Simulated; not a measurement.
## CH6InNS: geometry relaxation

CH6InNS, computed with RKS PBE0-D4/def2-SVP.

The input holds or restrains some coordinates. Forces given for the steps count only the free coordinates. Figures and captions count atoms from 1; the log counts them from 0 in places.

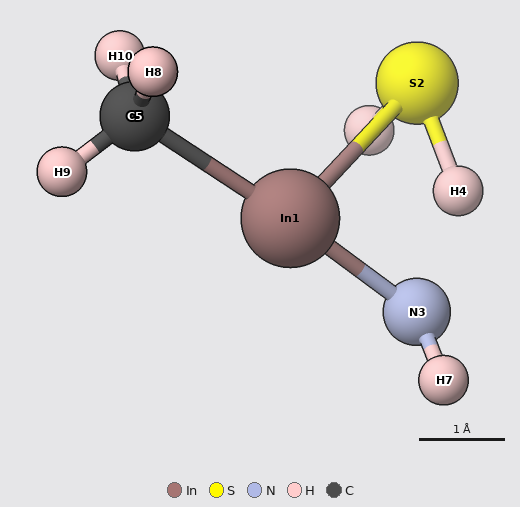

*The starting structure (ball-and-stick view, seen at a tilt; atoms are numbered from 1 in the order of the input). Sticks mark near contacts.*

Input file:
```yaml
crystal:
  periodic: [false, false, false]
  atoms:
    - {symbol: In, position_ang: [0.278000, 0.516400, -0.329800]}
    - {symbol: S, position_ang: [-1.996200, -1.119400, -0.272700]}
    - {symbol: N, position_ang: [-0.492400, 0.508300, -2.148500]}
    - {symbol: H, position_ang: [-1.710300, -0.320400, -1.411300]}
    - {symbol: C, position_ang: [1.281400, 0.345100, 1.706000]}
    - {symbol: H, position_ang: [-1.338800, -2.135500, -0.819000]}
    - {symbol: H, position_ang: [-0.290600, 1.277000, -2.784400]}
    - {symbol: H, position_ang: [0.926400, 1.150900, 2.343000]}
    - {symbol: H, position_ang: [2.362100, 0.393500, 1.600300]}
    - {symbol: H, position_ang: [0.980500, -0.615900, 2.116400]}
basis:
  gaussian: {orbitals: def2-SVP}
hamiltonian: {xc: pbe0, dispersion: d4}
relax: {f_tol: 0.04, max_steps: 150, escape_saddle: false, constraints: [{distance: [1, 3]}, {distance: [0, 1]}, {distance: [2, 3]}]}
```

Launched with:
```bash
dft run in.yaml --threads 4 --pin off --events-out ev --progress --plain --max-ram 9574MiB
```

What the program printed:
```
Functional definition: PBE0
  name "PBE0"
  cite "Adamo & Barone, J. Chem. Phys. 110, 6158 (1999) doi:10.1063/1.478522"
  cite "Perdew, Burke & Ernzerhof, Phys. Rev. Lett. 77, 3865 (1996) doi:10.1103/PhysRevLett.77.3865"
  parent pbe
  parameter a = 0.25
  parameter kappa = 0.804
  parameter beta = 0.06672455060314922
  exchange = (1 - a)*pbe_x(kappa = kappa, mu = beta*pi^2/3) + a*exact_x
  correlation = pbe_c(beta = beta)
1195 factors; integrals over basis functions are off by at most 3.3e-4 eV
mean field evaluation 1: about -18605.4818 eV, gradient 7.6e1 eV
mean field evaluation 2: about -18521.1353 eV, gradient 1.5e2 eV
mean field evaluation 4: about -18619.3011 eV, gradient 1.4e1 eV
mean field evaluation 8: about -18619.8798 eV, gradient 4.6e-1 eV
mean field evaluation 16: about -18619.9075 eV, gradient 2.0e-4 eV
mean field -18619.90747927 eV, -684.2689788366 hartree, gradient 2.1e-5 eV, S^2 0.000000; 0 other end points of the search recorded, 0 dependent functions left out
the calculation of the forces begins
reference -18619.90751342 eV, -684.2689800915 hartree; 28, 28 occupied and 74, 74 virtual orbitals, 1195 factors
relax step   1: F+E_penalty+E_count = -18620.08014524 eV  Δ(F+E_penalty+E_count) = +0.000e0 eV  max|allowed force component| = 1.371e0 eV/Å  Δτ_max = 0.0000 Å  (29 SCF iters, accepted)
  distance S 1 - H 3 held at 1.420053 Å   reaction = -7.3139e-1 eV/Å
  distance In 0 - S 1 held at 2.801979 Å   reaction = -2.5359e-1 eV/Å
  distance N 2 - H 3 held at 1.647267 Å   reaction = +5.3831e-1 eV/Å
these checks for a lower state are left out or cut short: starts, cluster_reference, orbital_swaps, neighbouring_geometries, increment
1195 factors; integrals over basis functions are off by at most 3.4e-4 eV
mean field -18620.02618301 eV, -684.2733411186 hartree, gradient 1.6e-5 eV, S^2 0.000000; 0 other end points of the search recorded, 0 dependent functions left out
[... from here on the field's lines of each further geometry are left out, up to the last ...]
relax step   2: F+E_penalty+E_count = -18620.20190294 eV  Δ(F+E_penalty+E_count) = -1.218e-1 eV  max|allowed force component| = 1.089e0 eV/Å  Δτ_max = 0.1900 Å  (31 SCF iters, accepted)
relax step   3: F+E_penalty+E_count = -18620.25052587 eV  Δ(F+E_penalty+E_count) = -4.862e-2 eV  max|allowed force component| = 2.634e-1 eV/Å  Δτ_max = 0.0769 Å  (32 SCF iters, accepted)
relax step   4: F+E_penalty+E_count = -18620.26056569 eV  Δ(F+E_penalty+E_count) = -1.004e-2 eV  max|allowed force component| = 1.067e-1 eV/Å  Δτ_max = 0.0911 Å  (30 SCF iters, accepted)
relax step   5: F+E_penalty+E_count = -18620.26283301 eV  Δ(F+E_penalty+E_count) = -2.267e-3 eV  max|allowed force component| = 1.682e-1 eV/Å  Δτ_max = 0.0766 Å  (30 SCF iters, accepted)
relax step   6: F+E_penalty+E_count = -18620.26578650 eV  Δ(F+E_penalty+E_count) = -2.953e-3 eV  max|allowed force component| = 2.750e-2 eV/Å  Δτ_max = 0.0495 Å  (32 SCF iters, accepted)
relax step   7: F+E_penalty+E_count = -18620.26654049 eV  Δ(F+E_penalty+E_count) = -7.540e-4 eV  max|allowed force component| = 4.963e-2 eV/Å  Δτ_max = 0.0500 Å  (32 SCF iters, accepted)
relax step   8: F+E_penalty+E_count = -18620.26700050 eV  Δ(F+E_penalty+E_count) = -4.600e-4 eV  max|allowed force component| = 1.013e-1 eV/Å  Δτ_max = 0.0562 Å  (30 SCF iters, accepted)
relax step   9: F+E_penalty+E_count = -18620.26756982 eV  Δ(F+E_penalty+E_count) = -5.693e-4 eV  max|allowed force component| = 6.103e-2 eV/Å  Δτ_max = 0.0185 Å  (24 SCF iters, accepted)
relax step  10: F+E_penalty+E_count = -18620.26820669 eV  Δ(F+E_penalty+E_count) = -6.369e-4 eV  max|allowed force component| = 3.424e-2 eV/Å  Δτ_max = 0.0505 Å  (32 SCF iters, accepted)
relax step  11: F+E_penalty+E_count = -18620.26832813 eV  Δ(F+E_penalty+E_count) = -1.214e-4 eV  max|allowed force component| = 8.507e-2 eV/Å  Δτ_max = 0.0731 Å  (31 SCF iters, accepted)
relax step  12: F+E_penalty+E_count = -18620.26860040 eV  Δ(F+E_penalty+E_count) = -2.723e-4 eV  max|allowed force component| = 5.151e-2 eV/Å  Δτ_max = 0.0203 Å  (32 SCF iters, accepted)
the calculation of the forces begins
reference -18620.09523476 eV, -684.2758787236 hartree; 28, 28 occupied and 74, 74 virtual orbitals, 1195 factors
relax step  13: F+E_penalty+E_count = -18620.26897619 eV  Δ(F+E_penalty+E_count) = -3.758e-4 eV  max|allowed force component| = 4.581e-3 eV/Å  Δτ_max = 0.0163 Å  (25 SCF iters, accepted)
  distance S 1 - H 3 held at 1.420053 Å   reaction = -7.6388e-1 eV/Å
  distance In 0 - S 1 held at 2.801979 Å   reaction = -1.0777e-1 eV/Å
  distance N 2 - H 3 held at 1.647267 Å   reaction = +2.5350e-1 eV/Å
```

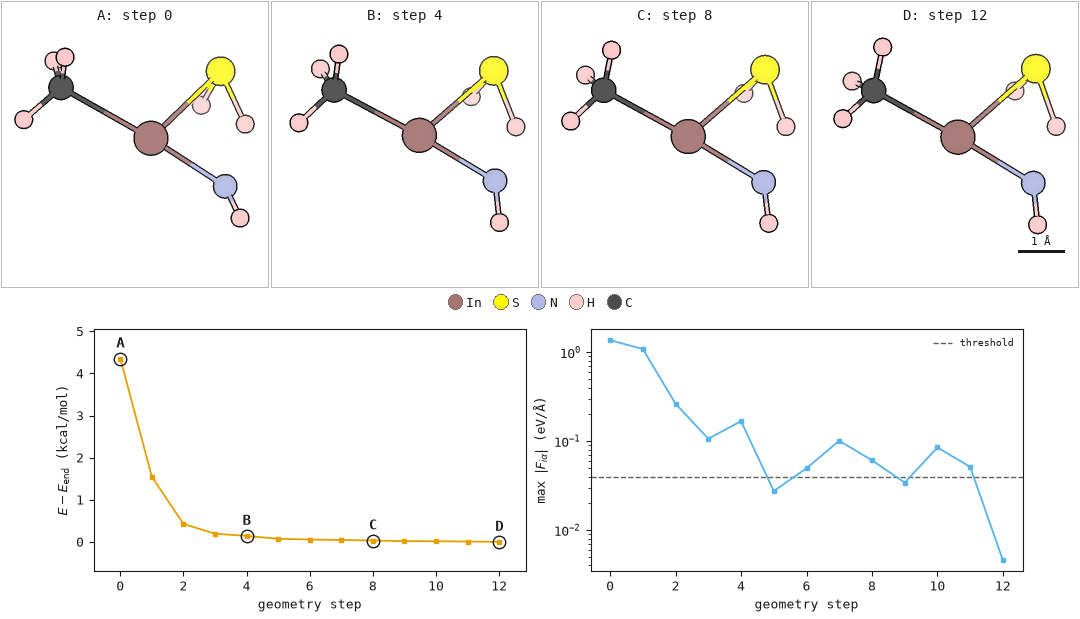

*Frames of the restrained relaxation (ball-and-stick view, seen at a tilt) above the curves, on which the letters mark them (the first geometry is step 0 here and step 1 in the log).*

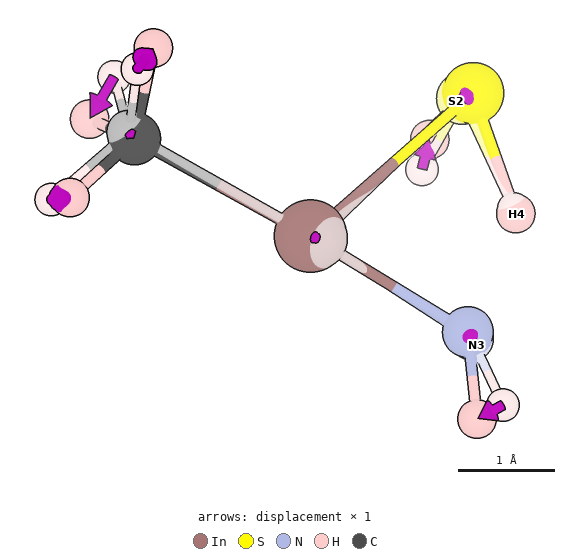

*Start (faint) and end (solid) with the displacements as pink arrows, at true length (ball-and-stick view, seen at a tilt). The two geometries are laid on each other by the best rigid fit.*

H10 moves most after the best rigid fit: 0.52 Å. Largest moves by element: H 0.52 Å, S 0.18 Å, N 0.15 Å, In 0.09 Å, C 0.09 Å. Distances before and after: In1–C5 2.276 → 2.129 Å, In1–N3 1.975 → 1.942 Å, S2–H6 1.328 → 1.350 Å, C5–H10 1.087 → 1.099 Å. Among the angles that change: In1–S2–H6 92.1° → 96.6°, H4–S2–H6 90.1° → 94.5°, S2–In1–C5 107.2° → 110.9°. After 12 geometry steps the energy has fallen by 4.35 kcal/mol. Largest force component: 1.4 eV/Å at the start, 0.0046 eV/Å at the end. (Atoms are counted from 1 in the order of the input.)

```
1195 factors; integrals over basis functions are off by at most 4.0e-4 eV
mean field -18620.09520029 eV, -684.2758774570 hartree, gradient 2.1e-5 eV, S^2 0.000000; 1 other end points of the search recorded, 0 dependent functions left out
the calculation of the forces begins
reference -18620.09523476 eV, -684.2758787236 hartree; 28, 28 occupied and 74, 74 virtual orbitals, 1195 factors
Total energy: -18620.26901066 eV, -684.2822648701 hartree
Atom 0 at     0.312108     0.441689    -0.284366 Å, force     0.094371     0.054066     0.003107 eV/Å
Atom 1 at    -2.106771    -0.972456    -0.267040 Å, force    -0.311636    -0.397771     0.646932 eV/Å
Atom 2 at    -0.482001     0.613580    -2.047916 Å, force    -0.187234    -0.146730     0.088845 eV/Å
Atom 3 at    -1.701195    -0.329175    -1.466309 Å, force     0.405439     0.490446    -0.735232 eV/Å
Atom 4 at     1.269147     0.332772     1.614810 Å, force    -0.003170     0.000183    -0.004581 eV/Å
Atom 5 at    -1.586993    -2.170999    -0.609264 Å, force    -0.000569    -0.001552    -0.000692 eV/Å
Atom 6 at     0.007342     1.148611    -2.770695 Å, force    -0.000033     0.001178    -0.001382 eV/Å
Atom 7 at     0.623466     0.803213     2.369082 Å, force    -0.000081    -0.000982     0.001455 eV/Å
Atom 8 at     2.235502     0.854037     1.581815 Å, force     0.000986     0.001120     0.001561 eV/Å
Atom 9 at     1.429494    -0.721273     1.879883 Å, force     0.001928     0.000041    -0.000012 eV/Å
Dipole moment:     0.528812    -0.073231     0.400856 e Å
```

Trajectory as extended XYZ (Å, eV, eV/Å), 13 frames, from step=1 to step=13:
```
10
Properties=species:S:1:pos:R:3:forces:R:3 step=1 energy=-18620.08014
In    0.2780    0.5164   -0.3298    0.5330  -0.0566   0.7423
S    -1.9962   -1.1194   -0.2727   -0.5228  -0.0897   0.8765
N    -0.4924    0.5083   -2.1485   -0.2484  -0.2598   0.8484
H    -1.7103   -0.3204   -1.4113    0.3102   0.6330  -0.9232
C     1.2814    0.3451    1.7060   -0.6355   0.1129  -1.3709
H    -1.3388   -2.1355   -0.8190    0.2774  -0.5792  -0.1567
H    -0.2906    1.2770   -2.7844    0.2043   0.2228  -0.1840
H     0.9264    1.1509    2.3430   -0.1681   0.3186   0.1716
H     2.3621    0.3935    1.6003    0.3697   0.0339  -0.1102
H     0.9805   -0.6159    2.1164   -0.1197  -0.3359   0.1062
10
Properties=species:S:1:pos:R:3:forces:R:3 step=2 energy=-18620.20190
In    0.2920    0.5094   -0.2208   -0.4109  -0.0262  -1.0904
S    -1.9900   -1.1160   -0.2634   -0.4584  -0.4794   0.6864
N    -0.4834    0.5658   -2.0157    0.1360   0.5509  -0.1700
H    -1.7238   -0.3425   -1.4242    0.4992   0.5574  -0.6504
C     1.2454    0.3513    1.6191    0.1633   0.0006   0.2905
H    -1.3935   -2.2083   -0.7761    0.0604  -0.1141   0.0174
H    -0.1253    1.2743   -2.6907   -0.2071  -0.4878   0.4389
H     0.8580    1.1475    2.2644    0.0878  -0.0009   0.1962
H     2.3285    0.4528    1.4792    0.0457  -0.0021   0.1414
H     0.9923   -0.6344    2.0282    0.0841   0.0018   0.1401
10
Properties=species:S:1:pos:R:3:forces:R:3 step=3 energy=-18620.25053
In    0.2663    0.4882   -0.2648    0.1091   0.0922  -0.1082
S    -2.0355   -1.1096   -0.2747   -0.1875  -0.4910   0.5844
N    -0.5054    0.6072   -2.0444   -0.0709   0.1424  -0.0301
H    -1.6981   -0.3430   -1.4214    0.3099   0.4854  -0.8163
C     1.2389    0.3440    1.6146    0.0106  -0.0178   0.0617
H    -1.3618   -2.2010   -0.7064   -0.0798   0.0387   0.0238
H    -0.1039    1.2775   -2.7197   -0.1436  -0.2634   0.2234
H     0.8520    1.1155    2.2936   -0.0001   0.0088   0.0139
H     2.3224    0.4704    1.4910    0.0219   0.0042   0.0161
H     1.0252   -0.6491    2.0323    0.0305   0.0005   0.0314
10
Properties=species:S:1:pos:R:3:forces:R:3 step=4 energy=-18620.26057
In    0.2761    0.4951   -0.2678    0.0946   0.0234   0.0028
S    -2.0401   -1.0816   -0.2864   -0.2248  -0.4881   0.5097
N    -0.5193    0.6461   -2.0330   -0.1726  -0.1340   0.1295
H    -1.6651   -0.3962   -1.4722    0.2841   0.6129  -0.6869
C     1.2489    0.3437    1.6204    0.0306   0.0613  -0.0121
H    -1.4441   -2.2289   -0.6790   -0.0194  -0.0297   0.0727
H    -0.0959    1.2747   -2.7206    0.0206  -0.0157  -0.0359
H     0.8318    1.0912    2.3092   -0.0014  -0.0077   0.0050
H     2.3274    0.5175    1.5017   -0.0072   0.0015   0.0108
H     1.0805   -0.6616    2.0277   -0.0045  -0.0239   0.0045
10
Properties=species:S:1:pos:R:3:forces:R:3 step=5 energy=-18620.26283
In    0.2682    0.4918   -0.2611    0.1162   0.0107   0.0205
S    -2.0538   -1.0760   -0.2965   -0.3035  -0.4700   0.6290
N    -0.5397    0.6692   -2.0180   -0.0397  -0.0297  -0.1181
H    -1.6957   -0.3721   -1.4768    0.3928   0.5292  -0.6958
C     1.2555    0.3461    1.6226    0.0172   0.0179   0.0381
H    -1.4513   -2.2248   -0.6775   -0.0149   0.0375   0.0130
H    -0.0509    1.2160   -2.7405   -0.1332  -0.0958   0.1682
H     0.8057    1.0550    2.3339    0.0161  -0.0388  -0.0387
H     2.3261    0.5731    1.5083   -0.0602  -0.0072   0.0000
H     1.1361   -0.6782    2.0054    0.0092   0.0461  -0.0162
10
Properties=species:S:1:pos:R:3:forces:R:3 step=6 energy=-18620.26579
In    0.2801    0.4729   -0.2658    0.0925   0.0643  -0.0235
S    -2.0665   -1.0581   -0.2935   -0.2834  -0.4424   0.6384
N    -0.5175    0.6514   -2.0276   -0.1978  -0.1681   0.0826
H    -1.6894   -0.3656   -1.4745    0.3889   0.5459  -0.7308
C     1.2568    0.3434    1.6223    0.0095  -0.0094  -0.0057
H    -1.4752   -2.2154   -0.6621   -0.0119   0.0020   0.0045
H    -0.0568    1.2208   -2.7433    0.0094  -0.0011   0.0275
H     0.7720    1.0206    2.3385   -0.0138   0.0030  -0.0023
H     2.3149    0.6190    1.5166    0.0024   0.0058   0.0029
H     1.1817   -0.6892    1.9895    0.0042   0.0000   0.0065
10
Properties=species:S:1:pos:R:3:forces:R:3 step=7 energy=-18620.26654
In    0.2882    0.4625   -0.2695    0.1028   0.0643  -0.0130
S    -2.0743   -1.0439   -0.2906   -0.2891  -0.4344   0.6424
N    -0.5091    0.6464   -2.0301   -0.2342  -0.2007   0.1098
H    -1.6883   -0.3604   -1.4739    0.3905   0.5406  -0.7379
C     1.2607    0.3413    1.6210    0.0305  -0.0067   0.0257
H    -1.5054   -2.2138   -0.6545   -0.0055   0.0046   0.0024
H    -0.0476    1.2133   -2.7454    0.0357   0.0250  -0.0095
H     0.7396    0.9888    2.3413    0.0162  -0.0278  -0.0203
H     2.3077    0.6652    1.5266   -0.0496  -0.0098   0.0098
H     1.2285   -0.6994    1.9751    0.0028   0.0449  -0.0094
10
Properties=species:S:1:pos:R:3:forces:R:3 step=8 energy=-18620.26700
In    0.2967    0.4515   -0.2738    0.1080   0.0614   0.0063
S    -2.0828   -1.0280   -0.2862   -0.2972  -0.4323   0.6481
N    -0.5013    0.6377   -2.0331   -0.2380  -0.1938   0.1010
H    -1.6933   -0.3513   -1.4724    0.4004   0.5245  -0.7362
C     1.2648    0.3394    1.6197    0.0462   0.0054   0.0601
H    -1.5329   -2.2077   -0.6485   -0.0045   0.0134  -0.0001
H    -0.0345    1.2007   -2.7479    0.0351   0.0276  -0.0223
H     0.7057    0.9498    2.3462    0.0514  -0.0599  -0.0497
H     2.2968    0.7166    1.5389   -0.1013  -0.0332   0.0143
H     1.2810   -0.7086    1.9571   -0.0002   0.0870  -0.0214
10
Properties=species:S:1:pos:R:3:forces:R:3 step=9 energy=-18620.26757
In    0.2991    0.4501   -0.2754    0.1010   0.0595   0.0069
S    -2.0847   -1.0224   -0.2831   -0.3007  -0.4279   0.6452
N    -0.4997    0.6340   -2.0350   -0.2183  -0.1764   0.0940
H    -1.6960   -0.3478   -1.4707    0.4007   0.5185  -0.7323
C     1.2652    0.3390    1.6193    0.0303   0.0046   0.0370
H    -1.5386   -2.2032   -0.6470   -0.0033   0.0101   0.0013
H    -0.0292    1.1940   -2.7503    0.0224   0.0175  -0.0137
H     0.6968    0.9341    2.3499    0.0290  -0.0368  -0.0332
H     2.2902    0.7323    1.5437   -0.0610  -0.0211   0.0085
H     1.2971   -0.7101    1.9488   -0.0001   0.0520  -0.0139
10
Properties=species:S:1:pos:R:3:forces:R:3 step=10 energy=-18620.26821
In    0.3040    0.4467   -0.2797    0.0979   0.0611   0.0003
S    -2.0917   -1.0065   -0.2753   -0.3000  -0.4119   0.6403
N    -0.4953    0.6271   -2.0402   -0.1835  -0.1493   0.0872
H    -1.6987   -0.3404   -1.4663    0.3938   0.5058  -0.7348
C     1.2663    0.3367    1.6167    0.0102   0.0029   0.0289
H    -1.5511   -2.1908   -0.6352   -0.0029   0.0011   0.0012
H    -0.0155    1.1787   -2.7572   -0.0037  -0.0043   0.0047
H     0.6696    0.8919    2.3552    0.0203  -0.0228  -0.0218
H     2.2740    0.7727    1.5570   -0.0342  -0.0136   0.0013
H     1.3386   -0.7162    1.9249    0.0020   0.0311  -0.0073
10
Properties=species:S:1:pos:R:3:forces:R:3 step=11 energy=-18620.26833
In    0.3125    0.4442   -0.2831    0.0724   0.0471  -0.0173
S    -2.0997   -0.9813   -0.2683   -0.3143  -0.4126   0.6305
N    -0.4871    0.6169   -2.0451   -0.1540  -0.1286   0.0812
H    -1.7006   -0.3363   -1.4687    0.4014   0.5047  -0.7133
C     1.2696    0.3349    1.6156    0.0223   0.0012   0.0709
H    -1.5841   -2.1790   -0.6202    0.0020  -0.0017   0.0113
H     0.0010    1.1583   -2.7647   -0.0127  -0.0095   0.0040
H     0.6344    0.8307    2.3668    0.0591  -0.0446  -0.0610
H     2.2502    0.8338    1.5749   -0.0739  -0.0411   0.0114
H     1.4040   -0.7223    1.8928   -0.0023   0.0851  -0.0177
10
Properties=species:S:1:pos:R:3:forces:R:3 step=12 energy=-18620.26860
In    0.3102    0.4396   -0.2856    0.0921   0.0669   0.0044
S    -2.1074   -0.9767   -0.2676   -0.2949  -0.4036   0.6490
N    -0.4848    0.6144   -2.0489   -0.1725  -0.1372   0.0937
H    -1.7037   -0.3266   -1.4639    0.4010   0.4810  -0.7440
C     1.2673    0.3320    1.6138    0.0152  -0.0028   0.0463
H    -1.5709   -2.1686   -0.6088   -0.0140   0.0073  -0.0059
H     0.0058    1.1520   -2.7696   -0.0122  -0.0111   0.0069
H     0.6269    0.8145    2.3676    0.0324  -0.0262  -0.0415
H     2.2406    0.8432    1.5774   -0.0454  -0.0256   0.0031
H     1.4161   -0.7237    1.8856   -0.0018   0.0515  -0.0121
10
Properties=species:S:1:pos:R:3:forces:R:3 step=13 energy=-18620.26898
In    0.3121    0.4417   -0.2844    0.0944   0.0541   0.0031
S    -2.1068   -0.9725   -0.2670   -0.3116  -0.3978   0.6469
N    -0.4820    0.6136   -2.0479   -0.1872  -0.1467   0.0888
H    -1.7012   -0.3292   -1.4663    0.4054   0.4904  -0.7352
C     1.2691    0.3328    1.6148   -0.0032   0.0002  -0.0046
H    -1.5870   -2.1710   -0.6093   -0.0006  -0.0016  -0.0007
H     0.0073    1.1486   -2.7707    0.0000   0.0012  -0.0014
H     0.6235    0.8032    2.3691   -0.0001  -0.0010   0.0015
H     2.2355    0.8540    1.5818    0.0010   0.0011   0.0016
H     1.4295   -0.7213    1.8799    0.0019   0.0000   0.0000
```

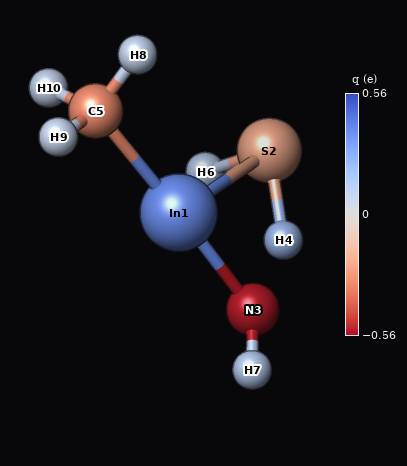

*Mulliken charges, as the colour of each atom (ball-and-stick view, seen at a tilt; atoms are numbered from 1 in the order of the input).*

By element: In +0.37, S −0.22, N −0.53, H +0.08 to +0.20 and C −0.30 e.

Summary:

```json
{"quantity": "outcome", "value": "converged under the restraints of the input"}
{"quantity": "total energy", "value": "−18620.2690 eV"}
{"quantity": "mean-field energy", "value": "−18620.0952 eV"}
{"quantity": "dispersion energy", "value": "−0.1738 eV"}
{"quantity": "SCF solution under orbital rotations", "value": "stable"}
{"quantity": "largest force (length of the vector) at the end, held atoms and coordinates included", "value": "0.972 eV/Å"}
{"quantity": "dipole moment", "value": "3.21 D"}
{"quantity": "hardware", "value": "4 threads of Arm Neoverse V2, 23 GiB of memory available, shared host"}
{"quantity": "wall time", "value": "22 s (CPU time 74 s)"}
{"quantity": "peak memory", "value": "0.23 GiB"}
```
